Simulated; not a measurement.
## Ga2O3: geometry relaxation (part 1 of 2)

System: Ga2O3 (10 atoms in the cell).
Method: DFT, r2SCAN, plane waves, norm-conserving potentials, no spin polarisation.

The structure derives from an entry of the Crystallography Open Database.

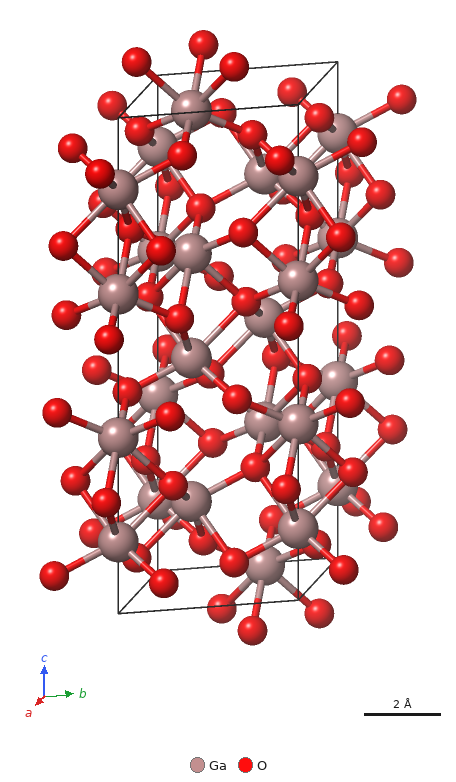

Fig. 1: The input geometry (ball-and-stick view of the cell 3 times as large as that of the calculation, set on its symmetry axes, seen slightly off an axis; bonded neighbours outside the cell are drawn too). An atom can appear more than once, as a periodic image. Near neighbours in the periodic cell (some may lie outside the picture): Ga has 6 O at 1.92 to 2.08 Å; O has 4 Ga at 1.92 to 2.08 Å.

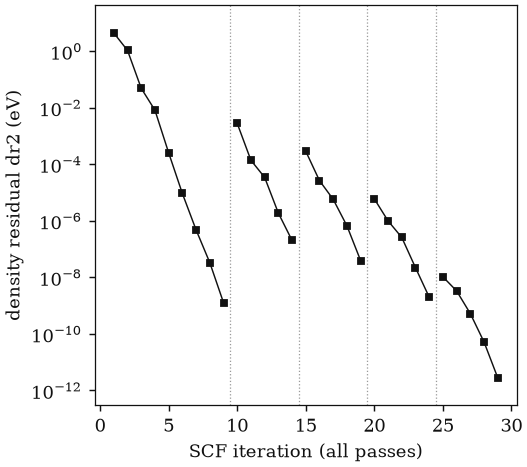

Fig. 2: Convergence of the self-consistent field: density residual dr2 against the SCF iteration. The dotted lines part the SCF passes of the relaxation: geometry steps, rejected trials and re-solves on a re-selected basis. The 5 passes take 5 to 9 iterations each, 29 in all.

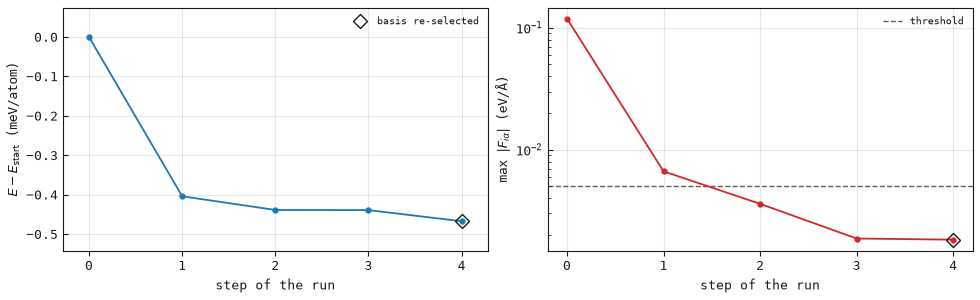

Fig. 3: Progress of the relaxation, step by step (the first geometry is step 0 here and step 1 in the log). The largest moves relative to the cell, 0.008 Å, are those of 10 atoms (Ga1, Ga2, Ga3, Ga4 and others). Largest moves by element: O 0.008 Å, Ga 0.008 Å. Cell: a = b 4.982 → 4.991 Å (+0.2 %), c 13.433 → 13.439 Å (0.0 %). Volume +0.4 %. The space group stays R-3c (No. 167). After 3 geometry steps the energy has fallen by 0.4 meV per atom. The largest force component goes from 0.12 to 0.0018 eV/Å. The pressure goes from 0.88 to 0.00 GPa. A last SCF at the same geometry on a re-selected plane-wave basis shifts the energy by next to nothing (0.0 meV per atom). (Atoms are counted from 1 in the order of the input.)

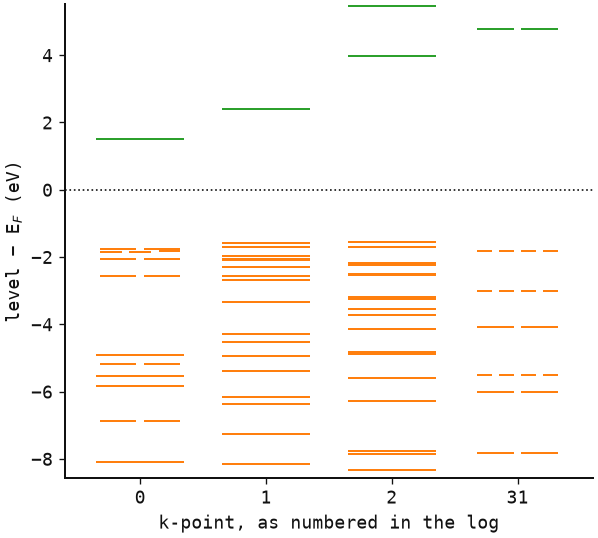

Fig. 4: Kohn–Sham levels near the Fermi level (dotted) at the few k-points that the log prints; levels within 0.02 eV of each other stand side by side. Among these points the highest filled and lowest empty levels are 3.08 eV apart; the gap on the full mesh, 3.02 eV, has an edge at a point that isn't printed.

The input and output of the run follow.

**The input**
```yaml
crystal:
  lattice:
    - [2.4912496591, 1.4383236613, 4.47767]
    - [-2.4912496591, 1.4383236613, 4.47767]
    - [0.0, -2.8766473226, 4.47767]
  atoms:
    - { symbol: Ga, position: [0.3554, 0.3554, 0.3554] }
    - { symbol: Ga, position: [0.1446, 0.1446, 0.1446] }
    - { symbol: Ga, position: [0.6446, 0.6446, 0.6446] }
    - { symbol: Ga, position: [0.8554, 0.8554, 0.8554] }
    - { symbol: O, position: [0.5549, 0.9451, 0.25] }
    - { symbol: O, position: [0.25, 0.5549, 0.9451] }
    - { symbol: O, position: [0.9451, 0.25, 0.5549] }
    - { symbol: O, position: [0.4451, 0.0549, 0.75] }
    - { symbol: O, position: [0.75, 0.4451, 0.0549] }
    - { symbol: O, position: [0.0549, 0.75, 0.4451] }
kpoints:
  mp_grid: { grid: [6, 6, 6] }
hamiltonian:
  xc: r2scan
  pseudopotentials: { kind: nc, accuracy: standard }
scf:
  occupations: { method: gaussian, width: 0.02 }
output:
  forces: true
  eigenvalues: true
  stress: true
relax:
  adjacent_minimum: "off"
  f_tol: 0.005
  max_steps: 80
  cell: { stress_tol: 0.05 }
```

Command:
```bash
dft run input.yaml --threads 4 --pin off --max-ram 10240MiB --backend cpu --events-out ev --progress --plain --runs-dir out
```

**Output**
```
Warning: hamiltonian.xc reads the kinetic-energy density τ on the library's norm-conserving files, and those of Ga, O were made for PBE. This build holds files of Ga, O that were made for r²SCAN, which a deck under this functional can read where it names no table (hamiltonian.pseudopotentials.accuracy or source), types no xc_functional and has no exact exchange, max_exx_coeff or level of output.embedding that keeps them out. To compare such runs, type hamiltonian.pseudopotentials: {kind: paw, frozen_core: stored} on both or, where PAW refuses one, {kind: nc, accuracy: standard}
Engine: dft, x86_64-unknown-linux-gnu
Pseudopotentials: kind: nc
Pseudopotential: Ga, nc, valence charge 13, recommended cutoff 1088.45545 eV (normal), Ga.nc.paw (PseudoDojo's, or run here from an input of PseudoDojo's; its table is named by hamiltonian.pseudopotentials.accuracy)
Pseudopotential: O, nc, valence charge 6, recommended cutoff 1142.878222 eV (normal), O.nc.paw (PseudoDojo's, or run here from an input of PseudoDojo's; its table is named by hamiltonian.pseudopotentials.accuracy)
Functional definition: r2SCAN
  parameter k0 = 0.174
  parameter k1 = 0.065
  parameter a1 = 4.9479
  exchange = r2scan_x(k0 = k0, k1 = k1, a1 = a1)
  correlation = r2scan_c
Crystal: 10 atoms, lattice volume = 96.267 Å³
Basis set: ecut = 1142.878222 eV, 8473 PW (Γ), exchange–correlation on 240×240×240 points (64 copies of the dense FFT grid, shifted against one another)
Bands: 54, of which v1, the nominal top of the filled ones, is band 44 counted from 1 (43 counted from 0)
Symmetry: 12 space group operations
Space group: R-3c (ITA 167), of the structure as read, at distance tolerance 4.6e-5 Å
k-points: 32 of 216
Non-local potential: Ga, projectors of the file, l = 0: 2, l = 1: 2, l = 2: 2
Non-local potential: O, projectors of the file, l = 0: 2, l = 1: 2, l = 2: 1
Initial density: superposition of atomic densities (chi_scale 0.1, normalization cell, long waves kept (reshape's long-wave potential 0.01 eV rms))
Initial wavefunctions: pseudopotential atomic-orbital guess
Functional: x = r2scan, c = r2scan; τ floored in thin density (d = 2e-4 eV/Å³)
SCF iter   1: F=—  HF=-11167.111498 eV  |F-HF|=—  |Δ(HF+E_count)|=         —  Δρ=9.54e-2  dr2=4.44e0  dr2_τ=1.68e1  ethr=3.10e-3  ⟨swp⟩=6.6  Hψ=7118  notcnv=0  defer=1
preconditioner: auto → Resta (q_TF=auto, 2.688 Å⁻¹)  ε∞=4.2  [insulator: Δε(μ)=2.831 eV  Ē_g=19.732 eV  σ=0.020 eV  W_gap=1.00  n_scr=26 (ndim 8)  ℏωp=35.5 eV  f_vac=0.000  D(μ)=0.00/eV (n_scr^D=0)  ε∞_Penn≈4.2]
SCF iter   2: F=—  HF=-11166.479279 eV  |F-HF|=—  |Δ(HF+E_count)|=   6.32e-1  Δρ=4.42e-2  dr2=1.07e0  dr2_τ=1.69e0  ethr=3.10e-3  ⟨swp⟩=2.2  Hψ=3257  notcnv=0  defer=140
SCF iter   3: F=—  HF=-11166.296944 eV  |F-HF|=—  |Δ(HF+E_count)|=   1.82e-1  Δρ=8.12e-3  dr2=4.89e-2  dr2_τ=3.61e0  ethr=1.21e-3  ⟨swp⟩=2.4  Hψ=3000  notcnv=0  defer=140
SCF iter   4: F=—  HF=-11166.598479 eV  |F-HF|=—  |Δ(HF+E_count)|=   3.02e-1  Δρ=3.92e-3  dr2=8.22e-3  dr2_τ=5.25e-2  ethr=5.56e-5  ⟨swp⟩=2.7  Hψ=3245  notcnv=0  defer=140
SCF iter   5: F=—  HF=-11166.597410 eV  |F-HF|=—  |Δ(HF+E_count)|=   1.07e-3  Δρ=7.01e-4  dr2=2.56e-4  dr2_τ=2.22e-3  ethr=9.34e-6  ⟨swp⟩=2.0  Hψ=2643  notcnv=0  defer=140
SCF iter   6: F=—  HF=-11166.597578 eV  |F-HF|=—  |Δ(HF+E_count)|=   1.68e-4  Δρ=1.40e-4  dr2=9.31e-6  dr2_τ=6.69e-5  ethr=2.91e-7  ⟨swp⟩=2.0  Hψ=3115  notcnv=0  defer=140
SCF iter   7: F=—  HF=-11166.597637 eV  |F-HF|=—  |Δ(HF+E_count)|=   5.92e-5  Δρ=2.84e-5  dr2=4.80e-7  dr2_τ=9.84e-7  ethr=1.06e-8  ⟨swp⟩=3.2  Hψ=3844  notcnv=0  defer=140
SCF iter   8: F=—  HF=-11166.597638 eV  |F-HF|=—  |Δ(HF+E_count)|=   1.86e-7  Δρ=7.62e-6  dr2=3.33e-8  dr2_τ=1.51e-7  ethr=1.14e-10  ⟨swp⟩=12.7  Hψ=8894  notcnv=0
SCF iter   9: F=-11166.597638 eV  HF=-11166.597638 eV  |F-HF|=4.87e-10  |Δ(HF+E_count)|=   3.75e-9  Δρ=1.49e-6  dr2=1.28e-9  dr2_τ=7.59e-9  ethr=3.79e-11  ⟨swp⟩=4.1  Hψ=5505  notcnv=0
SCF 1 converged in 9 iterations: F = -11166.597638 eV  dr2 = 1.28e-9
relax step   1: F+E_penalty+E_count = -11166.59763765 eV  Δ(F+E_penalty+E_count) = +0.000e0 eV  max|allowed force component| = 1.190e-1 eV/Å  Δτ_max = 0.0000 Å  P = +0.878 GPa  Ω = 96.267 Å³  (9 SCF iters, dr2 threshold 1.00e-7 eV, accepted)
Crystal: 10 atoms, lattice volume = 96.451 Å³
Basis set: ecut = 1142.878222 eV, 8485 PW (Γ), exchange–correlation on 240×240×240 points (64 copies of the dense FFT grid, shifted against one another)
Initial density: handed on by an earlier stage of this run
Initial wavefunctions: those handed on with the density
iter 1 solved again at ethr=2.78e-6 eV; its pass at ethr=3.10e-3 eV (dr2=2.44e-3 eV) is discarded
SCF iter   1: F=—  HF=-11166.568746 eV  |F-HF|=—  |Δ(HF+E_count)|=         —  Δρ=2.63e-3  dr2=2.81e-3  dr2_τ=3.25e0  ethr=2.78e-6  ⟨swp⟩=2.8  Hψ=7556  notcnv=0
preconditioner: auto → Resta (q_TF=auto, 2.687 Å⁻¹)  ε∞=4.4  [insulator: Δε(μ)=3.042 eV  Ē_g=19.129 eV  σ=0.020 eV  W_gap=1.00  n_scr=26 (ndim 8)  ℏωp=35.5 eV  f_vac=0.017  D(μ)=0.00/eV (n_scr^D=0)  ε∞_Penn≈4.4]
SCF iter   2: F=—  HF=-11166.601615 eV  |F-HF|=—  |Δ(HF+E_count)|=   3.29e-2  Δρ=7.78e-4  dr2=1.39e-4  dr2_τ=9.57e-4  ethr=2.78e-6  ⟨swp⟩=2.0  Hψ=3456  notcnv=0
SCF iter   3: F=—  HF=-11166.601671 eV  |F-HF|=—  |Δ(HF+E_count)|=   5.56e-5  Δρ=3.75e-4  dr2=3.46e-5  dr2_τ=4.47e-5  ethr=1.58e-7  ⟨swp⟩=2.1  Hψ=3112  notcnv=0
SCF iter   4: F=—  HF=-11166.601677 eV  |F-HF|=—  |Δ(HF+E_count)|=   5.84e-6  Δρ=5.39e-5  dr2=1.89e-6  dr2_τ=4.83e-6  ethr=3.93e-8  ⟨swp⟩=2.0  Hψ=2815  notcnv=0
SCF iter   5: F=-11166.601677 eV  HF=-11166.601677 eV  |F-HF|=3.20e-10  |Δ(HF+E_count)|=   8.67e-8  Δρ=1.81e-5  dr2=2.03e-7  dr2_τ=2.36e-7  ethr=1.14e-9  ⟨swp⟩=5.4  Hψ=7343  notcnv=0
SCF 2 converged in 5 iterations: F = -11166.601677 eV  dr2 = 2.03e-7
relax step   2: F+E_penalty+E_count = -11166.60167685 eV  Δ(F+E_penalty+E_count) = -4.039e-3 eV  max|allowed force component| = 6.650e-3 eV/Å  Δτ_max = 0.0072 Å  P = +0.449 GPa  Ω = 96.451 Å³  energy of the carried Pulay correction = -1.340e-4 eV  (5 SCF iters, dr2 threshold 1.00e-6 eV, accepted)
Crystal: 10 atoms, lattice volume = 96.601 Å³
Basis set: ecut = 1142.878222 eV, 8497 PW (Γ), exchange–correlation on 240×240×240 points (64 copies of the dense FFT grid, shifted against one another)
iter 1 solved again at ethr=3.43e-7 eV; its pass at ethr=3.10e-3 eV (dr2=3.02e-4 eV) is discarded
SCF iter   1: F=—  HF=-11166.597024 eV  |F-HF|=—  |Δ(HF+E_count)|=         —  Δρ=8.28e-4  dr2=2.90e-4  dr2_τ=2.95e-1  ethr=3.43e-7  ⟨swp⟩=3.7  Hψ=8730  notcnv=0
preconditioner: auto → Resta (q_TF=auto, 2.686 Å⁻¹)  ε∞=4.4  [insulator: Δε(μ)=3.023 eV  Ē_g=19.107 eV  σ=0.020 eV  W_gap=1.00  n_scr=26 (ndim 8)  ℏωp=35.4 eV  f_vac=0.016  D(μ)=0.00/eV (n_scr^D=0)  ε∞_Penn≈4.4]
SCF iter   2: F=—  HF=-11166.602026 eV  |F-HF|=—  |Δ(HF+E_count)|=   5.00e-3  Δρ=2.69e-4  dr2=2.65e-5  dr2_τ=1.08e-4  ethr=3.29e-7  ⟨swp⟩=2.0  Hψ=3456  notcnv=0
SCF iter   3: F=—  HF=-11166.602023 eV  |F-HF|=—  |Δ(HF+E_count)|=   3.14e-6  Δρ=1.22e-4  dr2=5.78e-6  dr2_τ=8.59e-6  ethr=3.01e-8  ⟨swp⟩=2.0  Hψ=3136  notcnv=0
SCF iter   4: F=—  HF=-11166.602024 eV  |F-HF|=—  |Δ(HF+E_count)|=   1.46e-6  Δρ=2.85e-5  dr2=6.70e-7  dr2_τ=1.63e-6  ethr=1.11e-9  ⟨swp⟩=3.2  Hψ=6759  notcnv=0
SCF iter   5: F=-11166.602024 eV  HF=-11166.602024 eV  |F-HF|=8.72e-9  |Δ(HF+E_count)|=   5.51e-8  Δρ=9.40e-6  dr2=3.94e-8  dr2_τ=1.24e-7  ethr=7.61e-10  ⟨swp⟩=4.1  Hψ=5959  notcnv=0
SCF 3 converged in 5 iterations: F = -11166.602024 eV  dr2 = 3.94e-8
relax step   3: F+E_penalty+E_count = -11166.60202418 eV  Δ(F+E_penalty+E_count) = -3.473e-4 eV  max|allowed force component| = 3.599e-3 eV/Å  Δτ_max = 0.0018 Å  P = +0.039 GPa  Ω = 96.601 Å³  energy of the carried Pulay correction = -2.432e-4 eV  (5 SCF iters, dr2 threshold 9.74e-7 eV, accepted)
Crystal: 10 atoms, lattice volume = 96.623 Å³
iter 1 solved again at ethr=7.94e-9 eV; its pass at ethr=3.10e-3 eV (dr2=6.99e-6 eV) is discarded
SCF iter   1: F=—  HF=-11166.601895 eV  |F-HF|=—  |Δ(HF+E_count)|=         —  Δρ=1.32e-4  dr2=5.99e-6  dr2_τ=6.69e-3  ethr=7.94e-9  ⟨swp⟩=3.0  Hψ=8198  notcnv=0
preconditioner: auto → Resta (q_TF=auto, 2.686 Å⁻¹)  ε∞=4.4  [insulator: Δε(μ)=3.022 eV  Ē_g=19.107 eV  σ=0.020 eV  W_gap=1.00  n_scr=26 (ndim 8)  ℏωp=35.4 eV  f_vac=0.016  D(μ)=0.00/eV (n_scr^D=0)  ε∞_Penn≈4.4]
SCF iter   2: F=—  HF=-11166.602028 eV  |F-HF|=—  |Δ(HF+E_count)|=   1.33e-4  Δρ=5.08e-5  dr2=1.00e-6  dr2_τ=2.31e-6  ethr=6.80e-9  ⟨swp⟩=2.0  Hψ=3136  notcnv=0
SCF iter   3: F=—  HF=-11166.602028 eV  |F-HF|=—  |Δ(HF+E_count)|=   1.59e-7  Δρ=2.34e-5  dr2=2.60e-7  dr2_τ=2.16e-7  ethr=1.14e-9  ⟨swp⟩=2.0  Hψ=3068  notcnv=0
SCF iter   4: F=—  HF=-11166.602028 eV  |F-HF|=—  |Δ(HF+E_count)|=   3.21e-9  Δρ=5.03e-6  dr2=2.22e-8  dr2_τ=5.92e-8  ethr=5.38e-11  ⟨swp⟩=3.1  Hψ=7585  notcnv=0
SCF iter   5: F=-11166.602028 eV  HF=-11166.602028 eV  |F-HF|=1.84e-10  |Δ(HF+E_count)|=  9.37e-10  Δρ=1.96e-6  dr2=2.01e-9  dr2_τ=3.70e-9  ethr=2.52e-11  ⟨swp⟩=4.0  Hψ=5930  notcnv=0
SCF 4 converged in 5 iterations: F = -11166.602028 eV  dr2 = 2.01e-9
relax step   4: F+E_penalty+E_count = -11166.60202768 eV  Δ(F+E_penalty+E_count) = -3.507e-6 eV  max|allowed force component| = 1.870e-3 eV/Å  Δτ_max = 0.0003 Å  P = -0.003 GPa  Ω = 96.623 Å³  energy of the carried Pulay correction = -2.594e-4 eV  (5 SCF iters, dr2 threshold 4.74e-8 eV, accepted)
Initial wavefunctions: pseudopotential atomic-orbital guess (no wavefunctions were taken with the density)
iter 1 solved again at ethr=7.26e-8 eV; its pass at ethr=3.10e-3 eV (dr2=6.39e-5 eV) is discarded
```

Timing: a run of the calculation behind this (10 atoms in its input) took 96 s (wall time) on 4 threads of Intel Xeon Platinum 8375C (Ice Lake), with a peak memory of 1.7 GiB. The host was shared, so the time is rough. The program was a development build.
